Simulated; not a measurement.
**GeOF (quartet): PBE, revPBE, r2SCAN, PBE0, B3LYP over vertical spin and charge gaps and displaced geometries, cc-pVDZ**

How well do these functionals follow the top wave-function level for GeOF (quartet) over vertical spin and charge gaps and displaced geometries?

Computed with an electronic-structure code, Gaussian basis. Level: cc-pVDZ, all electrons in the functionals.

To be run: PBE, revPBE, r2SCAN, PBE0, B3LYP, at charge 0, quartet; charge 0, doublet; charge 0, sextet; charge 1, triplet; charge 1, quintet; displaced geometry v1; displaced geometry v2 (not every functional at every point).

35 further runs of the same task are left out: 6 for a known fault of the program, 14 that didn't finish, 15 set aside as unsound or not needed.

### Step 1. What is computed

The geometry is a PBE0/def2-TZVP stationary point (not a proven minimum). No spin-orbit coupling is included. The filled d shell of Ge may be among the frozen orbitals whatever the setting's name suggests; the logs give the count.

3 atoms, charge 0, spin multiplicity 4.

Atoms are counted from 1 here; the program's logs count them from 0.

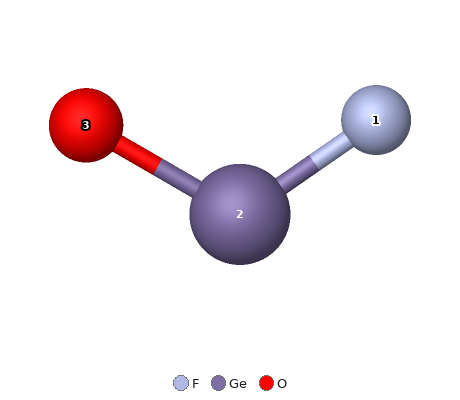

The geometry (fluorine light blue, germanium purple, oxygen red); atoms are numbered from 1 in the order of the file.

Coordinates:

```xyz
3
FGeO
F     0.0000   -0.6460    1.4364
Ge    0.0000    0.3146   -0.0192
O     0.0000   -0.6611   -1.6183
```

No dispersion term is added. B3LYP takes the VWN-RPA correlation.

The geometry shown and the zero of energy belong to the point charge 0, quartet. The yardstick, UCCSDT(Q), and other wave-function levels (R restricted, U unrestricted, valence and pair active spaces) come from earlier runs.

### Step 2. PBE, charge 0, quartet

in.yaml reads:

```yaml
crystal:
  periodic: [false, false, false]
  atoms:
    - {symbol: F, position_ang: [0.000000, -0.645985, 1.436381]}
    - {symbol: Ge, position_ang: [0.000000, 0.314554, -0.019243]}
    - {symbol: O, position_ang: [0.000000, -0.661055, -1.618255]}
basis:
  gaussian: {orbitals: cc-pVDZ}
magnetization: {spin_polarized: true, initial_magnetization: 3}
hamiltonian: {xc: {name: PBE}}
output: {orbitals: {seedname: orbitals}}
```

On the command line:

```
$ dft run in.yaml --threads 1 --pin off --events-out ev --progress --plain --max-ram 2393MiB
```

What it wrote, cut to the lines that bear on the results:

```text
Functional definition: PBE
  name "PBE"
  cite "Perdew, Burke & Ernzerhof, Phys. Rev. Lett. 77, 3865 (1996) doi:10.1103/PhysRevLett.77.3865"
  parent pbe
[...]
646 factors; their error is unknown
[...]
mean field -61264.13893037 eV, -2251.4155793661 hartree, gradient 8.1e-6 eV, S^2 3.754278; 5 other end points of the search recorded, 0 dependent functions left out
reference -61264.13895773 eV, -2251.4155803717 hartree; 26, 23 occupied and 29, 32 virtual orbitals, 646 factors
Total energy: -61264.13895773 eV, -2251.4155803717 hartree
```

It took 6.5 s on 1 thread of Arm Neoverse V2, shared host.

From the report: ⟨S²⟩ of the determinant 3.754 (pure quartet: 3.75).

### Step 3. PBE, charge 0, doublet

in.yaml: that of step 2 with these lines changed.

```diff
@@ -8,3 +8,3 @@
   gaussian: {orbitals: cc-pVDZ}
-magnetization: {spin_polarized: true, initial_magnetization: 3}
+magnetization: {spin_polarized: true, initial_magnetization: 1}
 hamiltonian: {xc: {name: PBE}}
```

Launched as before.

What it wrote, cut to the lines that bear on the results:

```text
Functional definition: PBE
  name "PBE"
  cite "Perdew, Burke & Ernzerhof, Phys. Rev. Lett. 77, 3865 (1996) doi:10.1103/PhysRevLett.77.3865"
  parent pbe
[...]
646 factors; their error is unknown
[...]
mean field -61267.49199920 eV, -2251.5388023731 hartree, gradient 1.6e-5 eV, S^2 0.755920; 8 other end points of the search recorded, 0 dependent functions left out
reference -61267.49202315 eV, -2251.5388032531 hartree; 25, 24 occupied and 30, 31 virtual orbitals, 646 factors
Total energy: -61267.49202315 eV, -2251.5388032531 hartree
```

Run time: 6 s. Hardware: 1 thread of Arm Neoverse V2, shared host.

From the report: ⟨S²⟩ of the determinant 0.756 (pure doublet: 0.75).

From charge 0, quartet: -77.3 kcal/mol.

### Step 4. PBE, charge 0, sextet

in.yaml: that of step 3 with these lines changed.

```diff
@@ -8,3 +8,3 @@
   gaussian: {orbitals: cc-pVDZ}
-magnetization: {spin_polarized: true, initial_magnetization: 1}
+magnetization: {spin_polarized: true, initial_magnetization: 5}
 hamiltonian: {xc: {name: PBE}}
```

Launched as before.

What it wrote, cut to the lines that bear on the results:

```text
Functional definition: PBE
  name "PBE"
  cite "Perdew, Burke & Ernzerhof, Phys. Rev. Lett. 77, 3865 (1996) doi:10.1103/PhysRevLett.77.3865"
  parent pbe
[...]
646 factors; their error is unknown
[...]
mean field -61257.04863915 eV, -2251.1550159699 hartree, gradient 7.2e-6 eV, S^2 8.753882; 13 other end points of the search recorded, 0 dependent functions left out
reference -61257.04866866 eV, -2251.1550170543 hartree; 27, 22 occupied and 28, 33 virtual orbitals, 646 factors
Total energy: -61257.04866866 eV, -2251.1550170543 hartree
```

Run time: 11 s. Hardware: 1 thread of Arm Neoverse V2, shared host.

From the report: ⟨S²⟩ of the determinant 8.754 (pure sextet: 8.75).

From charge 0, quartet: +163.5 kcal/mol.

### Step 5. PBE, charge 1, triplet

in.yaml: that of step 4 with these lines changed.

```diff
@@ -8,3 +8,4 @@
   gaussian: {orbitals: cc-pVDZ}
-magnetization: {spin_polarized: true, initial_magnetization: 5}
+total_charge: 1
+magnetization: {spin_polarized: true, initial_magnetization: 2}
 hamiltonian: {xc: {name: PBE}}
```

Same command.

What it wrote, cut to the lines that bear on the results:

```text
Functional definition: PBE
  name "PBE"
  cite "Perdew, Burke & Ernzerhof, Phys. Rev. Lett. 77, 3865 (1996) doi:10.1103/PhysRevLett.77.3865"
  parent pbe
[...]
646 factors; their error is unknown
[...]
mean field -61256.80396992 eV, -2251.1460245417 hartree, gradient 6.6e-6 eV, S^2 2.007825; 5 other end points of the search recorded, 0 dependent functions left out
reference -61256.80399371 eV, -2251.1460254160 hartree; 25, 23 occupied and 30, 32 virtual orbitals, 646 factors
Total energy: -61256.80399371 eV, -2251.1460254160 hartree
```

Run time: 6.5 s. Hardware: 1 thread of Arm Neoverse V2, shared host.

From the report: ⟨S²⟩ of the determinant 2.008 (pure triplet: 2.00).

From charge 0, quartet: +169.1 kcal/mol.

### Step 6. PBE, charge 1, quintet

in.yaml: that of step 5 with these lines changed.

```diff
@@ -9,3 +9,3 @@
 total_charge: 1
-magnetization: {spin_polarized: true, initial_magnetization: 2}
+magnetization: {spin_polarized: true, initial_magnetization: 4}
 hamiltonian: {xc: {name: PBE}}
```

The command is unchanged.

What it wrote, cut to the lines that bear on the results:

```text
Functional definition: PBE
  name "PBE"
  cite "Perdew, Burke & Ernzerhof, Phys. Rev. Lett. 77, 3865 (1996) doi:10.1103/PhysRevLett.77.3865"
  parent pbe
[...]
646 factors; their error is unknown
[...]
mean field -61251.86792720 eV, -2250.9646283173 hartree, gradient 1.3e-5 eV, S^2 6.004945; 11 other end points of the search recorded, 0 dependent functions left out
reference -61251.86795552 eV, -2250.9646293580 hartree; 26, 22 occupied and 29, 33 virtual orbitals, 646 factors
Total energy: -61251.86795552 eV, -2250.9646293580 hartree
```

It took 11 s on 1 thread of Arm Neoverse V2, shared host.

From the report: ⟨S²⟩ of the determinant 6.005 (pure quintet: 6.00).

From charge 0, quartet: +283.0 kcal/mol.

### Step 7. PBE, displaced geometry v1

in.yaml reads:

```yaml
crystal:
  periodic: [false, false, false]
  atoms:
    - {symbol: F, position_ang: [-0.006443, -0.641508, 1.451899]}
    - {symbol: Ge, position_ang: [-0.007276, 0.302889, -0.014878]}
    - {symbol: O, position_ang: [0.040688, -0.613410, -1.656503]}
basis:
  gaussian: {orbitals: cc-pVDZ}
magnetization: {spin_polarized: true, initial_magnetization: 3}
hamiltonian: {xc: {name: PBE}}
output: {orbitals: {seedname: orbitals}}
```

Launched as before.

What it wrote, cut to the lines that bear on the results:

```text
Functional definition: PBE
  name "PBE"
  cite "Perdew, Burke & Ernzerhof, Phys. Rev. Lett. 77, 3865 (1996) doi:10.1103/PhysRevLett.77.3865"
  parent pbe
[...]
646 factors; their error is unknown
[...]
mean field -61264.14510022 eV, -2251.4158061042 hartree, gradient 8.8e-6 eV, S^2 3.754330; 5 other end points of the search recorded, 0 dependent functions left out
reference -61264.14512767 eV, -2251.4158071127 hartree; 26, 23 occupied and 29, 32 virtual orbitals, 646 factors
Total energy: -61264.14512767 eV, -2251.4158071127 hartree
```

Wall time 6.5 s (1 thread of Arm Neoverse V2, shared host).

From the report: ⟨S²⟩ of the determinant 3.754 (pure quartet: 3.75).

From charge 0, quartet: -0.1 kcal/mol.

### Step 8. PBE, displaced geometry v2

in.yaml reads:

```yaml
crystal:
  periodic: [false, false, false]
  atoms:
    - {symbol: F, position_ang: [0.124384, -0.648062, 1.428049]}
    - {symbol: Ge, position_ang: [-0.040490, 0.320851, -0.015981]}
    - {symbol: O, position_ang: [0.036131, -0.687182, -1.623173]}
basis:
  gaussian: {orbitals: cc-pVDZ}
magnetization: {spin_polarized: true, initial_magnetization: 3}
hamiltonian: {xc: {name: PBE}}
output: {orbitals: {seedname: orbitals}}
```

Launched as before.

What it wrote, cut to the lines that bear on the results:

```text
Functional definition: PBE
  name "PBE"
  cite "Perdew, Burke & Ernzerhof, Phys. Rev. Lett. 77, 3865 (1996) doi:10.1103/PhysRevLett.77.3865"
  parent pbe
[...]
646 factors; their error is unknown
[...]
mean field -61264.15923061 eV, -2251.4163253862 hartree, gradient 6.6e-6 eV, S^2 3.754532; 5 other end points of the search recorded, 0 dependent functions left out
reference -61264.15925800 eV, -2251.4163263930 hartree; 26, 23 occupied and 29, 32 virtual orbitals, 646 factors
Total energy: -61264.15925800 eV, -2251.4163263930 hartree
```

Wall time 7.5 s (1 thread of Arm Neoverse V2, shared host).

From the report: ⟨S²⟩ of the determinant 3.755 (pure quartet: 3.75).

From charge 0, quartet: -0.5 kcal/mol.

### Step 9. revPBE, charge 0, quartet

in.yaml reads:

```yaml
crystal:
  periodic: [false, false, false]
  atoms:
    - {symbol: F, position_ang: [0.000000, -0.645985, 1.436381]}
    - {symbol: Ge, position_ang: [0.000000, 0.314554, -0.019243]}
    - {symbol: O, position_ang: [0.000000, -0.661055, -1.618255]}
basis:
  gaussian: {orbitals: cc-pVDZ}
magnetization: {spin_polarized: true, initial_magnetization: 3}
hamiltonian: {xc: {name: revPBE}}
```

Launched as before.

What it wrote, cut to the lines that bear on the results:

```text
Functional definition: revPBE
  name "revPBE"
  cite "Zhang & Yang, Phys. Rev. Lett. 80, 890 (1998) doi:10.1103/PhysRevLett.80.890"
  cite "Perdew, Burke & Ernzerhof, Phys. Rev. Lett. 77, 3865 (1996) doi:10.1103/PhysRevLett.77.3865"
[...]
646 factors; their error is unknown
[...]
mean field -61271.51487634 eV, -2251.6866403809 hartree, gradient 7.6e-6 eV, S^2 3.754717; 5 other end points of the search recorded, 0 dependent functions left out
reference -61271.51491040 eV, -2251.6866416327 hartree; 26, 23 occupied and 29, 32 virtual orbitals, 646 factors
Total energy: -61271.51491040 eV, -2251.6866416327 hartree
```

Run time: 6.5 s. Hardware: 1 thread of Arm Neoverse V2, shared host.

From the report: ⟨S²⟩ of the determinant 3.755 (pure quartet: 3.75).

### Step 10. revPBE, charge 1, quintet

in.yaml: that of step 9 with these lines changed.

```diff
@@ -8,3 +8,4 @@
   gaussian: {orbitals: cc-pVDZ}
-magnetization: {spin_polarized: true, initial_magnetization: 3}
+total_charge: 1
+magnetization: {spin_polarized: true, initial_magnetization: 4}
 hamiltonian: {xc: {name: revPBE}}
```

Launched as before.

What it wrote, cut to the lines that bear on the results:

```text
Functional definition: revPBE
  name "revPBE"
  cite "Zhang & Yang, Phys. Rev. Lett. 80, 890 (1998) doi:10.1103/PhysRevLett.80.890"
  cite "Perdew, Burke & Ernzerhof, Phys. Rev. Lett. 77, 3865 (1996) doi:10.1103/PhysRevLett.77.3865"
[...]
646 factors; their error is unknown
[...]
mean field -61259.34155442 eV, -2251.2392790518 hartree, gradient 8.3e-6 eV, S^2 6.005330; 11 other end points of the search recorded, 0 dependent functions left out
reference -61259.34158959 eV, -2251.2392803445 hartree; 26, 22 occupied and 29, 33 virtual orbitals, 646 factors
Total energy: -61259.34158959 eV, -2251.2392803445 hartree
```

Wall time 11 s (1 thread of Arm Neoverse V2, shared host).

From the report: ⟨S²⟩ of the determinant 6.005 (pure quintet: 6.00).

From charge 0, quartet: +280.7 kcal/mol.

### Step 11. r2SCAN, charge 0, quartet

in.yaml: that of step 10 with these lines changed.

```diff
@@ -8,4 +8,4 @@
   gaussian: {orbitals: cc-pVDZ}
-total_charge: 1
-magnetization: {spin_polarized: true, initial_magnetization: 4}
-hamiltonian: {xc: {name: revPBE}}
+magnetization: {spin_polarized: true, initial_magnetization: 3}
+hamiltonian: {xc: {name: r2SCAN}}
+output: {forces: true}
```

Same command.

What it wrote:

```text
Functional definition: r2SCAN
  name "r2SCAN"
  cite "Furness, Kaplan, Ning, Perdew & Sun, J. Phys. Chem. Lett. 11, 8208 (2020) doi:10.1021/acs.jpclett.0c02405"
  cite "Furness, Kaplan, Ning, Perdew & Sun, J. Phys. Chem. Lett. 11, 9248 (2020) doi:10.1021/acs.jpclett.0c03077"
  parent r2scan
  parameter k0 = 0.174
  parameter k1 = 0.065
  parameter a1 = 4.9479
  exchange = r2scan_x(k0 = k0, k1 = k1, a1 = a1)
  correlation = r2scan_c
646 factors; their error is unknown
mean field evaluation 1: about -61272.7461 eV, gradient 2.5e1 eV
mean field evaluation 2: about -61261.2323 eV, gradient 5.9e1 eV
mean field evaluation 4: about -61274.7790 eV, gradient 6.4e0 eV
mean field evaluation 8: about -61274.9664 eV, gradient 7.0e-2 eV
mean field evaluation 16: about -61274.9437 eV, gradient 7.9e-5 eV
mean field evaluation 32: about -61274.9403 eV, gradient 4.4e0 eV
mean field -61275.06972605 eV, -2251.8172786982 hartree, gradient 5.2e-6 eV, S^2 3.759925; 2 other end points of the search recorded, 0 dependent functions left out
the calculation of the forces begins
reference -61275.06973525 eV, -2251.8172790364 hartree; 26, 23 occupied and 29, 32 virtual orbitals, 646 factors
Total energy: -61275.06973525 eV, -2251.8172790364 hartree
Atom 0 at     0.000000    -0.645985     1.436381 Å, force     0.000000    -0.396334     0.629497 eV/Å
Atom 1 at     0.000000     0.314554    -0.019243 Å, force    -0.000000     0.641612    -0.199052 eV/Å
Atom 2 at     0.000000    -0.661055    -1.618255 Å, force     0.000000    -0.245278    -0.430444 eV/Å
Dipole moment:     0.000000     0.292714    -0.101565 e Å
```

Wall time 14 s (1 thread of Arm Neoverse V2, shared host).

From the report: ⟨S²⟩ of the determinant 3.760 (pure quartet: 3.75).

### Step 12. r2SCAN, charge 0, doublet

in.yaml: that of step 11 with these lines changed.

```diff
@@ -8,3 +8,3 @@
   gaussian: {orbitals: cc-pVDZ}
-magnetization: {spin_polarized: true, initial_magnetization: 3}
+magnetization: {spin_polarized: true, initial_magnetization: 1}
 hamiltonian: {xc: {name: r2SCAN}}
```

Launched as before.

What it wrote:

```text
Functional definition: r2SCAN
  name "r2SCAN"
  cite "Furness, Kaplan, Ning, Perdew & Sun, J. Phys. Chem. Lett. 11, 8208 (2020) doi:10.1021/acs.jpclett.0c02405"
  cite "Furness, Kaplan, Ning, Perdew & Sun, J. Phys. Chem. Lett. 11, 9248 (2020) doi:10.1021/acs.jpclett.0c03077"
  parent r2scan
  parameter k0 = 0.174
  parameter k1 = 0.065
  parameter a1 = 4.9479
  exchange = r2scan_x(k0 = k0, k1 = k1, a1 = a1)
  correlation = r2scan_c
646 factors; their error is unknown
mean field evaluation 1: about -61266.4140 eV, gradient 5.0e1 eV
mean field evaluation 2: about -61108.0458 eV, gradient 1.3e2 eV
mean field evaluation 4: about -61276.2843 eV, gradient 1.5e1 eV
mean field evaluation 8: about -61278.1243 eV, gradient 5.2e-1 eV
mean field evaluation 16: about -61278.1073 eV, gradient 1.7e-3 eV
mean field evaluation 32: about -61277.7382 eV, gradient 2.0e0 eV
mean field -61278.10730129 eV, -2251.9289075293 hartree, gradient 5.1e-6 eV, S^2 0.762346; 4 other end points of the search recorded, 0 dependent functions left out
the calculation of the forces begins
reference -61278.10730933 eV, -2251.9289078249 hartree; 25, 24 occupied and 30, 31 virtual orbitals, 646 factors
Total energy: -61278.10730933 eV, -2251.9289078249 hartree
Atom 0 at     0.000000    -0.645985     1.436381 Å, force    -0.000000    -0.576501     0.266648 eV/Å
Atom 1 at     0.000000     0.314554    -0.019243 Å, force    -0.000000    -0.388157    -2.445329 eV/Å
Atom 2 at     0.000000    -0.661055    -1.618255 Å, force     0.000000     0.964658     2.178682 eV/Å
Dipole moment:     0.000000     0.327053     0.169680 e Å
```

Run time: 8.5 s. Hardware: 1 thread of Arm Neoverse V2, shared host.

From the report: ⟨S²⟩ of the determinant 0.762 (pure doublet: 0.75).

From charge 0, quartet: -70.0 kcal/mol.

### Step 13. r2SCAN, charge 0, sextet

in.yaml: that of step 12 with these lines changed.

```diff
@@ -8,3 +8,3 @@
   gaussian: {orbitals: cc-pVDZ}
-magnetization: {spin_polarized: true, initial_magnetization: 1}
+magnetization: {spin_polarized: true, initial_magnetization: 5}
 hamiltonian: {xc: {name: r2SCAN}}
```

Same command.

What it wrote:

```text
Functional definition: r2SCAN
  name "r2SCAN"
  cite "Furness, Kaplan, Ning, Perdew & Sun, J. Phys. Chem. Lett. 11, 8208 (2020) doi:10.1021/acs.jpclett.0c02405"
  cite "Furness, Kaplan, Ning, Perdew & Sun, J. Phys. Chem. Lett. 11, 9248 (2020) doi:10.1021/acs.jpclett.0c03077"
  parent r2scan
  parameter k0 = 0.174
  parameter k1 = 0.065
  parameter a1 = 4.9479
  exchange = r2scan_x(k0 = k0, k1 = k1, a1 = a1)
  correlation = r2scan_c
646 factors; their error is unknown
mean field evaluation 1: about -61265.5310 eV, gradient 2.3e1 eV
mean field evaluation 2: about -61174.7834 eV, gradient 1.3e2 eV
mean field evaluation 4: about -61266.8255 eV, gradient 1.6e1 eV
mean field evaluation 8: about -61268.0398 eV, gradient 2.4e-1 eV
mean field evaluation 16: about -61268.0206 eV, gradient 1.4e-3 eV
mean field evaluation 32: about -61267.5047 eV, gradient 2.9e0 eV
mean field evaluation 64: about -61268.0195 eV, gradient 1.9e-1 eV
mean field evaluation 96: about -61267.4861 eV, gradient 4.8e0 eV
mean field evaluation 128: about -61267.5183 eV, gradient 1.5e0 eV
mean field -61268.02058407 eV, -2251.5582275087 hartree, gradient 1.1e-5 eV, S^2 8.758964; 12 other end points of the search recorded, 0 dependent functions left out
the calculation of the forces begins
reference -61268.02059387 eV, -2251.5582278687 hartree; 27, 22 occupied and 28, 33 virtual orbitals, 646 factors
Total energy: -61268.02059387 eV, -2251.5582278687 hartree
Atom 0 at     0.000000    -0.645985     1.436381 Å, force    -0.000000    -0.571669     3.337712 eV/Å
Atom 1 at     0.000000     0.314554    -0.019243 Å, force    -0.000000     3.173766     3.360315 eV/Å
Atom 2 at     0.000000    -0.661055    -1.618255 Å, force    -0.000000    -2.602098    -6.698027 eV/Å
Dipole moment:     0.000000     0.080846    -0.613172 e Å
```

Run time: 31 s. Hardware: 1 thread of Arm Neoverse V2, shared host.

From the report: ⟨S²⟩ of the determinant 8.759 (pure sextet: 8.75).

From charge 0, quartet: +162.6 kcal/mol.

### Step 14. r2SCAN, charge 1, triplet

in.yaml: that of step 13 with these lines changed.

```diff
@@ -8,3 +8,4 @@
   gaussian: {orbitals: cc-pVDZ}
-magnetization: {spin_polarized: true, initial_magnetization: 5}
+total_charge: 1
+magnetization: {spin_polarized: true, initial_magnetization: 2}
 hamiltonian: {xc: {name: r2SCAN}}
```

Launched as before.

What it wrote:

```text
Functional definition: r2SCAN
  name "r2SCAN"
  cite "Furness, Kaplan, Ning, Perdew & Sun, J. Phys. Chem. Lett. 11, 8208 (2020) doi:10.1021/acs.jpclett.0c02405"
  cite "Furness, Kaplan, Ning, Perdew & Sun, J. Phys. Chem. Lett. 11, 9248 (2020) doi:10.1021/acs.jpclett.0c03077"
  parent r2scan
  parameter k0 = 0.174
  parameter k1 = 0.065
  parameter a1 = 4.9479
  exchange = r2scan_x(k0 = k0, k1 = k1, a1 = a1)
  correlation = r2scan_c
646 factors; their error is unknown
mean field evaluation 1: about -61251.1039 eV, gradient 6.4e1 eV
mean field evaluation 2: about -61082.0505 eV, gradient 1.8e2 eV
mean field evaluation 4: about -61251.6834 eV, gradient 5.9e1 eV
mean field evaluation 8: about -61267.3053 eV, gradient 2.0e-1 eV
mean field evaluation 16: about -61267.2875 eV, gradient 9.4e-4 eV
mean field evaluation 32: about -61267.4059 eV, gradient 7.2e-5 eV
mean field evaluation 64: about -61267.2962 eV, gradient 6.3e-1 eV
mean field -61267.40594524 eV, -2251.5356399481 hartree, gradient 6.3e-8 eV, S^2 2.017585; 4 other end points of the search recorded, 0 dependent functions left out
the calculation of the forces begins
reference -61267.40595332 eV, -2251.5356402453 hartree; 25, 23 occupied and 30, 32 virtual orbitals, 646 factors
Total energy: -61267.40595332 eV, -2251.5356402453 hartree
Atom 0 at     0.000000    -0.645985     1.436381 Å, force    -0.000000     0.413438    -0.844513 eV/Å
Atom 1 at     0.000000     0.314554    -0.019243 Å, force    -0.000000    -0.576428     0.362762 eV/Å
Atom 2 at     0.000000    -0.661055    -1.618255 Å, force     0.000000     0.162990     0.481751 eV/Å
Dipole moment:     0.000000     0.476727    -0.214223 e Å
```

Wall time 22 s (1 thread of Arm Neoverse V2, shared host).

From the report: ⟨S²⟩ of the determinant 2.018 (pure triplet: 2.00).

From charge 0, quartet: +176.7 kcal/mol.

[end of part 1 of 3]
